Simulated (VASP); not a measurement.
# Electron bands of YAlCu, by element

YAlCu, hexagonal, space group P6̄2m (No. 189); a = 7.018 Å and c = 3.750 Å. A PBEsol calculation by VASP (5 × 5 × 7 k-points). The size of the dots shows how much of each state lies on each element, as shares of the weight projected on atoms.

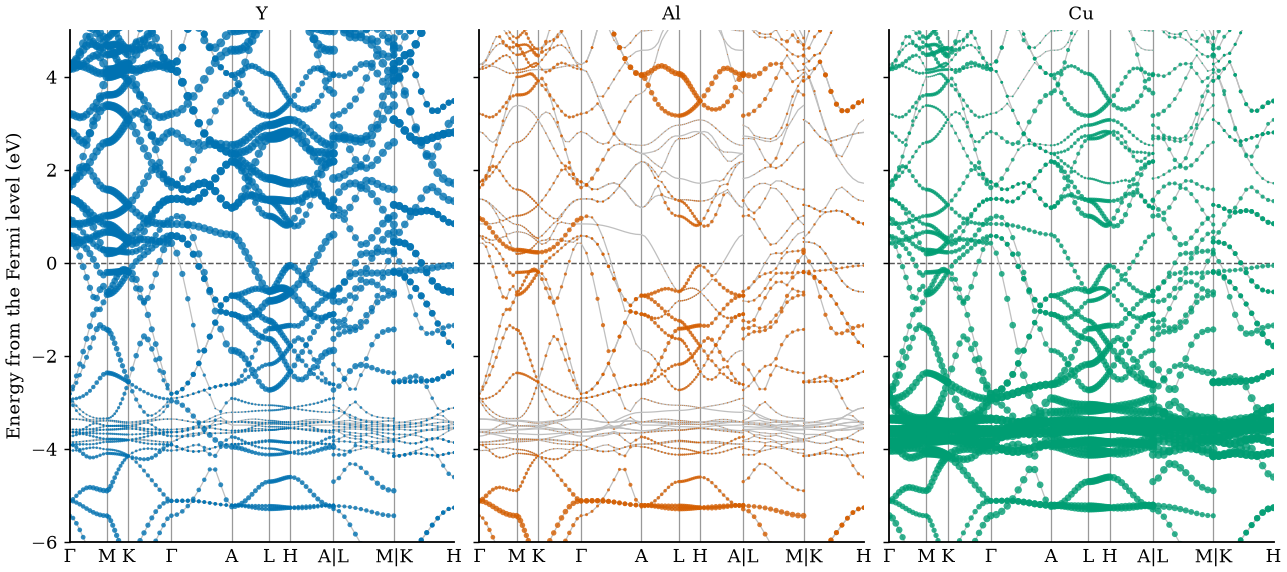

Within 0.3 eV of the Fermi level the states on these lines have 59 % of their weight on Y, 28 % on Cu and 12 % on Al.

Measured cost: 52 s on 8 MPI ranks of Intel Xeon 6975P-C (Granite Rapids), shared host (VASP, SCF and bands, PBEsol+D3(BJ), YAlCu, 9 atoms, k-mesh 5×5×7, cutoff 400 eV).
